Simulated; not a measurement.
**Mo_Si in SiO2 (P3_121), charge −1**

Aim: the structure, spin and electronic states of Mo_Si in SiO2 (P3_121) with charge −1. The model is a cell of 72 host atoms with 1 Si taken out and 1 Mo put in.

Calculated with an electronic-structure code; plane-wave PAW DFT, r2SCAN; relaxation and single points of a defect supercell at fixed charge in a uniform background.

## Step 1: The structure

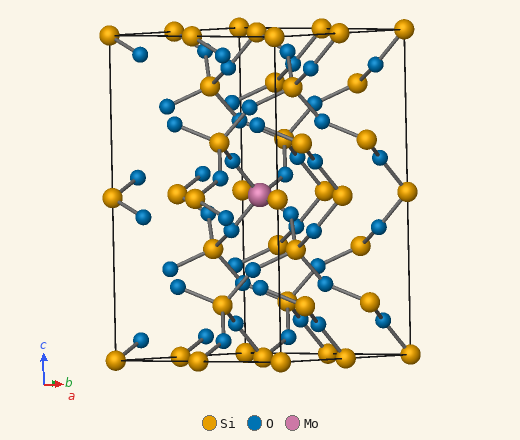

The starting structure, seen slightly off an axis (silicon orange, oxygen blue, molybdenum pink). Bonds to atoms that aren't drawn are left out. Some periodic images of atoms are drawn too.

The cell holds 72 atoms: 23 Si, 48 O and 1 Mo. Cell: a = 9.842 Å, b = 9.842 Å, c = 10.833 Å, α = 90.0°, β = 90.0°, γ = 120.0°. It derives from SiO2 (space group P3_121). Nearest the centre at fractional (0.266, 0.266, 0.500): Mo10 at 0.00 Å, O9 at 1.61 Å, O14 at 1.61 Å, O16 at 1.62 Å, O4 at 1.62 Å, Si30 at 3.06 Å, Si38 at 3.06 Å, Si12 at 3.06 Å. The cell carries charge −1.

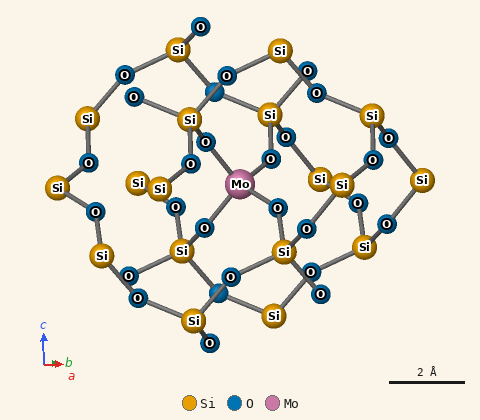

The atoms within 5 Å of the centre.

The host's dielectric constants go in as inputs: (2.49, 2.49, 2.52) for the electrons alone, (4.64, 4.64, 4.86) with the ions, computed on the host (DFPT, PBEsol, on the r2SCAN cell), and a cell off the functional's own equilibrium shifts the ionic part.

The cell's shortest repeat is 9.8 Å.

Spin is on, and the cell's moment is fixed at 3 μB.

## Step 2: Geometry, r2SCAN

Random displacements of about 0.05 Å break the site symmetry at the start, so that the relaxation can reach a distorted minimum if there is one. Forces are taken at one point at (¼, ¼, ¼). The cell holds 1 electron more than the neutral one, with a uniform background that keeps it neutral on the whole. The moment is locked at 3 μB to get this spin state; other moments, where tried, are runs of their own.

File qm1_M3.relax/input.yaml:

```yaml
crystal:
  lattice:
    - [9.84220413, 0.0, 0.0]
    - [-4.92110207, 8.52359881, 0.0]
    - [0.0, 0.0, 10.83306953]
  atoms:
    - { symbol: Si, position: [0.26551436, 0.26551436, 0.0] }
    - { symbol: Si, position: [0.0, 0.23448564, 0.33333333] }
    - { symbol: Si, position: [0.23448564, 0.0, 0.16666667] }
    - { symbol: O, position: [0.13451903, 0.2066065, 0.39229212] }
    - { symbol: O, position: [0.2933935, 0.42791253, 0.05895878] }
    - { symbol: O, position: [0.07208747, 0.36548097, 0.22562545] }
    - { symbol: O, position: [0.2066065, 0.13451903, 0.10770788] }
    - { symbol: O, position: [0.36548097, 0.07208747, 0.27437455] }
    - { symbol: O, position: [0.42791253, 0.2933935, 0.44104122] }
    - { symbol: Mo, position: [0.26551436, 0.26551436, 0.5], spin: 3.0 }
    - { symbol: Si, position: [0.0, 0.23448564, 0.83333333] }
    - { symbol: Si, position: [0.23448564, 0.0, 0.66666667] }
    - { symbol: O, position: [0.13451903, 0.2066065, 0.89229212] }
    - { symbol: O, position: [0.2933935, 0.42791253, 0.55895878] }
    - { symbol: O, position: [0.07208747, 0.36548097, 0.72562545] }
    - { symbol: O, position: [0.2066065, 0.13451903, 0.60770788] }
    - { symbol: O, position: [0.36548097, 0.07208747, 0.77437455] }
    - { symbol: O, position: [0.42791253, 0.2933935, 0.94104122] }
    - { symbol: Si, position: [0.26551436, 0.76551436, 0.0] }
    - { symbol: Si, position: [0.0, 0.73448564, 0.33333333] }
    - { symbol: Si, position: [0.23448564, 0.5, 0.16666667] }
    - { symbol: O, position: [0.13451903, 0.7066065, 0.39229212] }
    - { symbol: O, position: [0.2933935, 0.92791253, 0.05895878] }
    - { symbol: O, position: [0.07208747, 0.86548097, 0.22562545] }
    - { symbol: O, position: [0.2066065, 0.63451903, 0.10770788] }
    - { symbol: O, position: [0.36548097, 0.57208747, 0.27437455] }
    - { symbol: O, position: [0.42791253, 0.7933935, 0.44104122] }
    - { symbol: Si, position: [0.26551436, 0.76551436, 0.5] }
    - { symbol: Si, position: [0.0, 0.73448564, 0.83333333] }
    - { symbol: Si, position: [0.23448564, 0.5, 0.66666667] }
    - { symbol: O, position: [0.13451903, 0.7066065, 0.89229212] }
    - { symbol: O, position: [0.2933935, 0.92791253, 0.55895878] }
    - { symbol: O, position: [0.07208747, 0.86548097, 0.72562545] }
    - { symbol: O, position: [0.2066065, 0.63451903, 0.60770788] }
    - { symbol: O, position: [0.36548097, 0.57208747, 0.77437455] }
    - { symbol: O, position: [0.42791253, 0.7933935, 0.94104122] }
    - { symbol: Si, position: [0.76551436, 0.26551436, 0.0] }
    - { symbol: Si, position: [0.5, 0.23448564, 0.33333333] }
    - { symbol: Si, position: [0.73448564, 0.0, 0.16666667] }
    - { symbol: O, position: [0.63451903, 0.2066065, 0.39229212] }
    - { symbol: O, position: [0.7933935, 0.42791253, 0.05895878] }
    - { symbol: O, position: [0.57208747, 0.36548097, 0.22562545] }
    - { symbol: O, position: [0.7066065, 0.13451903, 0.10770788] }
    - { symbol: O, position: [0.86548097, 0.07208747, 0.27437455] }
    - { symbol: O, position: [0.92791253, 0.2933935, 0.44104122] }
    - { symbol: Si, position: [0.76551436, 0.26551436, 0.5] }
    - { symbol: Si, position: [0.5, 0.23448564, 0.83333333] }
    - { symbol: Si, position: [0.73448564, 0.0, 0.66666667] }
    - { symbol: O, position: [0.63451903, 0.2066065, 0.89229212] }
    - { symbol: O, position: [0.7933935, 0.42791253, 0.55895878] }
    - { symbol: O, position: [0.57208747, 0.36548097, 0.72562545] }
    - { symbol: O, position: [0.7066065, 0.13451903, 0.60770788] }
    - { symbol: O, position: [0.86548097, 0.07208747, 0.77437455] }
    - { symbol: O, position: [0.92791253, 0.2933935, 0.94104122] }
    - { symbol: Si, position: [0.76551436, 0.76551436, 0.0] }
    - { symbol: Si, position: [0.5, 0.73448564, 0.33333333] }
    - { symbol: Si, position: [0.73448564, 0.5, 0.16666667] }
    - { symbol: O, position: [0.63451903, 0.7066065, 0.39229212] }
    - { symbol: O, position: [0.7933935, 0.92791253, 0.05895878] }
    - { symbol: O, position: [0.57208747, 0.86548097, 0.22562545] }
    - { symbol: O, position: [0.7066065, 0.63451903, 0.10770788] }
    - { symbol: O, position: [0.86548097, 0.57208747, 0.27437455] }
    - { symbol: O, position: [0.92791253, 0.7933935, 0.44104122] }
    - { symbol: Si, position: [0.76551436, 0.76551436, 0.5] }
    - { symbol: Si, position: [0.5, 0.73448564, 0.83333333] }
    - { symbol: Si, position: [0.73448564, 0.5, 0.66666667] }
    - { symbol: O, position: [0.63451903, 0.7066065, 0.89229212] }
    - { symbol: O, position: [0.7933935, 0.92791253, 0.55895878] }
    - { symbol: O, position: [0.57208747, 0.86548097, 0.72562545] }
    - { symbol: O, position: [0.7066065, 0.63451903, 0.60770788] }
    - { symbol: O, position: [0.86548097, 0.57208747, 0.77437455] }
    - { symbol: O, position: [0.92791253, 0.7933935, 0.94104122] }
  host:
    repeats: [2, 2, 2]
    atoms:
      - { symbol: Si, position: [0.53102872, 0.53102872, 0.0] }
      - { symbol: Si, position: [0.0, 0.46897128, 0.66666667] }
      # ... 7 more atoms of the perfect host
total_charge: -1
basis:
  ecutwfc: 500
  xc_grid: 2
hamiltonian:
  xc: r2scan
  pseudopotentials: { kind: paw, paw: { folder: soft_1 } }
kpoints:
  mp_grid: { grid: [1, 1, 1], shift: [0.25, 0.25, 0.25] }
magnetization:
  spin_polarized: true
  initial_magnetization: 3
  spin_locking: { lock_magnetization: hard }
scf:
  occupations: { method: fixed }
  max_iter: 60
output:
  forces: true
  charged_corrections:
    epsilon: [2.49, 2.49, 2.52]
    static_epsilon: [4.64, 4.64, 4.86]
    defect_position: [0.265514, 0.265514, 0.5]
relax:
  f_tol: 0.02
  max_steps: 80
  random_displacement: { amplitude: 0.05, seed: 4972 }
checkpoint:
  write: "../qm1_M3.relax.run"
  compress: false
  write_wavefunctions: true
  write_every: 100000
```

Run with:

```
> dft run input.yaml --threads 4 --pin off --max-ram 15073MiB --backend cpu --events-out ev --progress --plain --runs-dir out
```

Numbers of over 12 decimals in the logs are rounded to 6 here.

The program printed:

```text
[... repeated set-up lines and file paths are left out, and long positions are rounded to six places ...]
Warning: This run holds its total moment fixed (magnetization.spin_locking.lock_magnetization: hard) and mixes its density by anderson or broyden (scf.mixing.algorithm, typed or taken by auto). [...]
Engine: dft, x86_64-unknown-linux-gnu
Pseudopotentials: kind: paw
Pseudopotential: Si, paw, valence charge 4, recommended cutoff 500 eV (meta_gga), soft_1/Si.paw
Pseudopotential: O, paw, valence charge 6, recommended cutoff 500 eV (meta_gga), soft_1/O.paw
Pseudopotential: Mo, paw, valence charge 14, recommended cutoff 500 eV (meta_gga), soft_1/Mo.paw
Functional definition: r2SCAN
  parameter k0 = 0.174
  parameter k1 = 0.065
  parameter a1 = 4.9479
  exchange = r2scan_x(k0 = k0, k1 = k1, a1 = a1)
  correlation = r2scan_c
Crystal: 72 atoms, lattice volume = 908.797 Å³
Basis set: ecut = 500 eV, 23025 PW (Γ), exchange–correlation on 144×144×160 points (8 copies of the dense FFT grid, shifted against one another)
Bands: 271, of which v1, the nominal top of the filled ones, is band 198 counted from 1 (197 counted from 0)
Symmetry: 1 space group operations
k-points: 1
Non-local potential: Si, projectors of the file, l = 0: 2, l = 1: 2, l = 2: 1
Non-local potential: O, projectors of the file, l = 0: 2, l = 1: 2, l = 2: 1
Non-local potential: Mo, projectors of the file, l = 0: 3, l = 1: 2, l = 2: 2, l = 3: 1
PAW form: soft (Blöchl's): semilocal exchange-correlation on the pseudo side does not see the compensation charge
PAW frozen core: Si, regenerated for the run's functional (the file was generated under x = pbe(κ = 0.804, μ = 0.219515), c = pbe(β = 0.066725))
PAW frozen core: O, regenerated for the run's functional (the file was generated under x = pbe(κ = 0.804, μ = 0.219515), c = pbe(β = 0.066725))
PAW frozen core: Mo, regenerated for the run's functional (the file was generated under x = pbe(κ = 0.804, μ = 0.219515), c = pbe(β = 0.066725))
PAW one-centre angular grid: Si, 302 points (default); XC on 160 Gauss nodes
PAW one-centre angular grid: O, 302 points (default); XC on 160 Gauss nodes
PAW one-centre angular grid: Mo, 590 points (default); XC on 160 Gauss nodes
Initial density: superposition of atomic densities (chi_scale 0.1, normalization cell, long waves kept (reshape's long-wave potential 0.22 eV rms))
Starting moments: Σ|m| = 3 μB on 1 of 72 sites
Initial wavefunctions: pseudopotential atomic-orbital guess
Functional: x = r2scan, c = r2scan; τ floored in thin density (d = 2e-4 eV/Å³)
SCF iter   1: F=—  HF=-47049.847554 eV  |F-HF|=—  |Δ(HF+E_count)|=         —  Δρ=6.49e-2 (↑6.42e-2 ↓6.49e-2)  dr2=1.39e2  dr2_τ=4.35e0  dr2_m=1.00e0  M=3.000 μB ∫|m|=3.036 μB  β_m=1.20  ethr=3.10e-3  ⟨swp⟩=5.0  Hψ=1777  notcnv=0  defer=139
preconditioner: auto → Resta (q_TF=auto, 2.375 Å⁻¹)  ε∞=3.0  [insulator: Δε(μ)=0.075 eV  Ē_g=14.976 eV  n_scr=212 (ndim 8)  ℏωp=21.0 eV  f_vac=0.004  ε∞_Penn≈3.0]
spin=Collinear: Resta preconditioning applied to the charge; magnetization (m = ρ↑ − ρ↓) channel mixes plain (no charge-response kernel on spin).
SCF iter   2: F=—  HF=-47025.209532 eV  |F-HF|=—  |Δ(HF+E_count)|=    2.46e1  Δρ=3.22e-2 (↑3.21e-2 ↓3.22e-2)  dr2=3.54e1  dr2_τ=4.26e-1  dr2_m=5.46e-2  M=3.000 μB ∫|m|=3.086 μB  β_m=1.20  ethr=3.10e-3  ⟨swp⟩=3.0  Hψ=981  notcnv=0  defer=137  κ⁻¹=1.0e0(r=1)
SCF iter   3: F=—  HF=-47022.773356 eV  |F-HF|=—  |Δ(HF+E_count)|=    2.44e0  Δρ=1.63e-2 (↑1.63e-2 ↓1.61e-2)  dr2=4.85e0  dr2_τ=1.02e-1  dr2_m=2.72e-2  M=3.000 μB ∫|m|=3.104 μB  β_m=1.20  ethr=3.10e-3  ⟨swp⟩=3.0  Hψ=931  notcnv=0  defer=140  κ⁻¹=5.8e-2(r=2)
SCF iter   4: F=—  HF=-47023.425891 eV  |F-HF|=—  |Δ(HF+E_count)|=   6.53e-1  Δρ=1.04e-2 (↑1.04e-2 ↓1.04e-2)  dr2=1.64e0  dr2_τ=3.99e-2  dr2_m=5.45e-3  M=3.000 μB ∫|m|=3.085 μB  β_m=1.20  ethr=1.23e-3  ⟨swp⟩=2.5  Hψ=413  notcnv=0  defer=143  κ⁻¹=8.7e-3(r=3)
SCF iter   5: F=—  HF=-47023.715269 eV  |F-HF|=—  |Δ(HF+E_count)|=   2.89e-1  Δρ=2.17e-3 (↑2.06e-3 ↓2.17e-3)  dr2=9.39e-2  dr2_τ=2.26e-3  dr2_m=4.14e-3  M=3.000 μB ∫|m|=3.081 μB  β_m=1.20  ethr=4.14e-4  ⟨swp⟩=4.0  Hψ=882  notcnv=0  defer=143  κ⁻¹=1.9e-3(r=4)
SCF iter   6: F=—  HF=-47023.754937 eV  |F-HF|=—  |Δ(HF+E_count)|=   3.97e-2  Δρ=9.11e-4 (↑9.11e-4 ↓8.99e-4)  dr2=2.03e-2  dr2_τ=5.35e-4  dr2_m=7.12e-5  M=3.000 μB ∫|m|=3.078 μB  β_m=1.20  ethr=2.38e-5  ⟨swp⟩=2.0  Hψ=701  notcnv=0  defer=143  κ⁻¹=2.0e-4(r=5)
SCF iter   7: F=—  HF=-47023.764064 eV  |F-HF|=—  |Δ(HF+E_count)|=   9.13e-3  Δρ=5.32e-4 (↑5.32e-4 ↓5.31e-4)  dr2=5.70e-3  dr2_τ=1.66e-4  dr2_m=3.14e-5  M=3.000 μB ∫|m|=3.076 μB  β_m=1.20  ethr=5.13e-6  ⟨swp⟩=2.0  Hψ=802  notcnv=0  defer=143  κ⁻¹=4.0e-5(r=6)
SCF iter   8: F=—  HF=-47023.768769 eV  |F-HF|=—  |Δ(HF+E_count)|=   4.71e-3  Δρ=2.30e-4 (↑2.25e-4 ↓2.30e-4)  dr2=1.29e-3  dr2_τ=2.83e-5  dr2_m=1.09e-5  M=3.000 μB ∫|m|=3.076 μB  β_m=1.20  ethr=1.44e-6  ⟨swp⟩=2.5  Hψ=941  notcnv=0  defer=143  κ⁻¹=7.9e-6(r=7)
SCF iter   9: F=—  HF=-47023.769851 eV  |F-HF|=—  |Δ(HF+E_count)|=   1.08e-3  Δρ=6.38e-5 (↑6.38e-5 ↓6.22e-5)  dr2=9.32e-5  dr2_τ=1.98e-6  dr2_m=8.53e-7  M=3.000 μB ∫|m|=3.077 μB  β_m=1.20  ethr=3.26e-7  ⟨swp⟩=2.0  Hψ=802  notcnv=0  defer=143  κ⁻¹=7.0e-7(r=8)
[...]
relax step  15: F+E_penalty+E_count = -47038.32111088 eV  Δ(F+E_penalty+E_count) = -3.335e-4 eV  max|allowed force component| = 1.656e-2 eV/Å  Δτ_max = 0.0098 Å  (8 SCF iters, accepted)
NSCF: frozen V_eff on 1 k-points
the band table was solved once a step of the walk had ended and its energy, with any forces and stress, was formed, with the checks that follow a solve (2852 applications of the Hamiltonian). They found nothing against the state; [...]
iter 1 solved again at ethr=2.47e-11 eV; its pass at ethr=3.10e-3 eV (dr2=9.76e-8 eV) is discarded
SCF iter   1: F=—  HF=-47038.321111 eV  |F-HF|=—  |Δ(HF+E_count)|=         —  Δρ=2.24e-6 (↑1.94e-6 ↓2.24e-6)  dr2=9.77e-8  dr2_τ=2.69e-9  dr2_m=2.40e-9  M=3.000 μB ∫|m|=3.058 μB  β_m=1.20  ethr=2.47e-11  ⟨swp⟩=1.0  Hψ=1506  notcnv=0
SCF iter   2: F=-47038.321111 eV  HF=-47038.321111 eV  |F-HF|=6.14e-8  |Δ(HF+E_count)|=   5.39e-8  Δρ=1.49e-6 (↑1.45e-6 ↓1.49e-6)  dr2=5.97e-8  dr2_τ=1.16e-9  dr2_m=6.53e-10  M=3.000 μB ∫|m|=3.058 μB  ethr=2.47e-11  ⟨swp⟩=3.0  Hψ=1241  notcnv=0
SCF 16 converged in 2 iterations: F = -47038.321111 eV  dr2 = 5.97e-8
NSCF: frozen V_eff on 1 k-points
the band table was solved once a step of the walk had ended and its energy, with any forces and stress, was formed, with the checks that follow a solve (1876 applications of the Hamiltonian). They found nothing against the state; [...]
SCF converged after 2 iterations
Stability not checked: this state was not tested for a lower state beside it, because the mixer in use, unlike msr1, does not test its closes by its own steps (another_mixer; see scf.mixing.algorithm and scf.lower_state_search)
Magnetization: 3.0000 μB (199.0000 up, 196.0000 down)
Absolute magnetization: 3.0611 μB (∫|ρ↑−ρ↓|, with the PAW one-centre terms)
Spin contamination: 0.0095 ħ² per cell (⟨S²⟩ above its minimum at these occupations)
Per-site moments (μB) at R_I (Å): [(4.0507817565436504e-5, 0.663741), (0.00189236, 0.657004), (1.8482290485190654e-5, 0.662455), [... 69 left out ...]
Free energy (F): -47038.321111 eV
Harris-Foulkes:  -47038.321111 eV  (|F-HF|=6.14e-8)
Internal energy: -47038.321111 eV  (E = F + TS)
E sigma→0 (E₀):  -47038.321111 eV
Fermi energy:    7.154472 (↑ 7.154472, ↓ 2.791112) eV
--- Per-component energies (eV) ---
  E_band       = -2096.672721
  E_kinetic    = 9787.121498
  E_local      = -24795.932332  (includes V_loc(G=0)·N_el)
  E_nonlocal   = 3126.403326
  E_hartree    = 9119.642967
  E_xc         = -4847.202251
  E_vxc        = -6426.673752  (∫ρ·V_xc dr)
  E_paw        = -23114.825156  (= ΣΔE_a)
  E_vpaw       = -2430.011334  (= ΣTr[D̂ρ^β])
  E_aug_tail   = 0.013543  (compensation charges beyond the density's cutoff)
  E_vtau       = 403.120608  (kinetic-family band-sum trace: ∫τ·v_τ [+ j·A + Jᵃ·Aᵃ] dr)
  E_ewald      = -16310.030370
  E_core_change = -3.512336  (= ΣΔE_core)
  E_smearing   = -0.000000  (= −TS)
  E_closure    = -0.000000  (closes the sum)
  E_deformation_potential = -12.068706  (in the stress; not in F)
  Σ components = -47038.321111   (vs F -47038.321111, Δ=0.00e0)
--- Forces (eV/Å), atoms counted from 1 ---
  atom   1  Si     0.00087377    -0.00097442    -0.00326058
  atom   2  Si     0.01080478    -0.00092925     0.00843101
  [... 1 atom left out ...]
  atom   4  O     -0.00517329    -0.00173295    -0.01030112
  [... 4 atoms left out ...]
  atom   9  O     -0.01319749    -0.00226785     0.00622401
  atom  10  Mo     0.01485214     0.01664609     0.00771956
  [... 1 atom left out ...]
  atom  12  Si    -0.00434358     0.00567700    -0.00123533
  [... 1 atom left out ...]
  atom  14  O     -0.00002456    -0.00266093    -0.00228603
  [... 1 atom left out ...]
  atom  16  O     -0.00554636    -0.00303663     0.00239641
  [... 13 atoms left out ...]
  atom  30  Si     0.00991680    -0.00929563    -0.00604114
  [... 1 atom left out ...]
  atom  32  O      0.00078269    -0.00045258    -0.00185879
  [... 5 atoms left out ...]
  atom  38  Si    -0.01061446     0.00224957     0.00468072
  [... 34 atoms left out ...]
  max |Σ_I F_I| component: 7.13e-4 eV/Å
--- Charged-cell corrections in eV (Makov–Payne, q = -1.000 e, ε = [4.640, 4.640, 4.860]) ---
  F (periodic)     = -47038.321111  (uncorrected; the corrections below are reported, never added to it)
  E_corr1          = +0.447975  (monopole, q²α_M/2ε̄L, of the cell on which ε is isotropic)
  F Makov-Payne    = -47037.873136  (F + E_corr1; no measured alignment; for a localised charge, not one spread in a band: unchecked)
  no potential alignment in this run, which stands beside a crystal: run the host's input off dft write-host-input, and read the two finished runs by dft place-levels (neither reads a slab, a wire or a sheet, whose cell leaves a vacuum)
--- Band table (eV) ---
  k-point 0 ↑: bands = ["-57.5253", "-31.1568", "-31.0761", "-31.0640", [... 263 left out ...] "15.0447", "15.1114", "15.1675", "15.1891"]
  k-point 0 ↓: bands = ["-55.5379", "-29.4597", "-28.6292", "-28.5070", [... 263 left out ...] "15.0674", "15.1367", "15.1928", "15.2207"]
--- Relaxed structure (15 steps of the walk, 15 accepted, 0 SCFs on fresh bases) ---
  F+E_penalty+E_count = -47038.32111088 eV   max|allowed force component| = 1.656e-2 eV/Å
  atoms:
    - { symbol: Si, position: [0.273636, 0.273489, -0.000162] }
    - { symbol: Si, position: [0.001708, 0.227136, 0.318701] }
    [... 1 atom left out ...]
    - { symbol: O, position: [0.143810, 0.197086, 0.344750] }
    [... 4 atoms left out ...]
    - { symbol: O, position: [0.469077, 0.329582, 0.416436] }
    - { symbol: Mo, position: [0.265949, 0.266332, 0.499643] }
    [... 1 atom left out ...]
    - { symbol: Si, position: [0.227786, 0.002193, 0.680978] }
    [... 1 atom left out ...]
    - { symbol: O, position: [0.330050, 0.469357, 0.583626] }
    [... 1 atom left out ...]
    - { symbol: O, position: [0.198349, 0.144630, 0.654719] }
    [... 13 atoms left out ...]
    - { symbol: Si, position: [0.237464, 0.516615, 0.676556] }
    [... 1 atom left out ...]
    - { symbol: O, position: [0.283715, 0.940559, 0.561218] }
    [... 5 atoms left out ...]
    - { symbol: Si, position: [0.516542, 0.237230, 0.323412] }
    [... 34 atoms left out ...]
```

Elapsed: 7.1 min, on 4 threads of Intel Xeon 6975P-C (Granite Rapids), shared host; peak memory 3.8 GiB; 27 min of CPU time.

(Part 1 of 2 ends here.)

[Logs are printed without paths, hosts, clocks, repeated set-up lines and the standing remarks that a program may print on its own settings, such as how far it seeks lower states.]

[Hosts, paths, dates, database ids (printed as entryN), source tags and the programs' standing remarks are cut or masked in the printed files.]

[A defect's name tells the site on which it was built; relaxed atoms can leave that site.]

[For some hosts the program warned that the k-mesh of the response run may be too coarse for force constants and the static dielectric constant; such warnings are not shown here.]
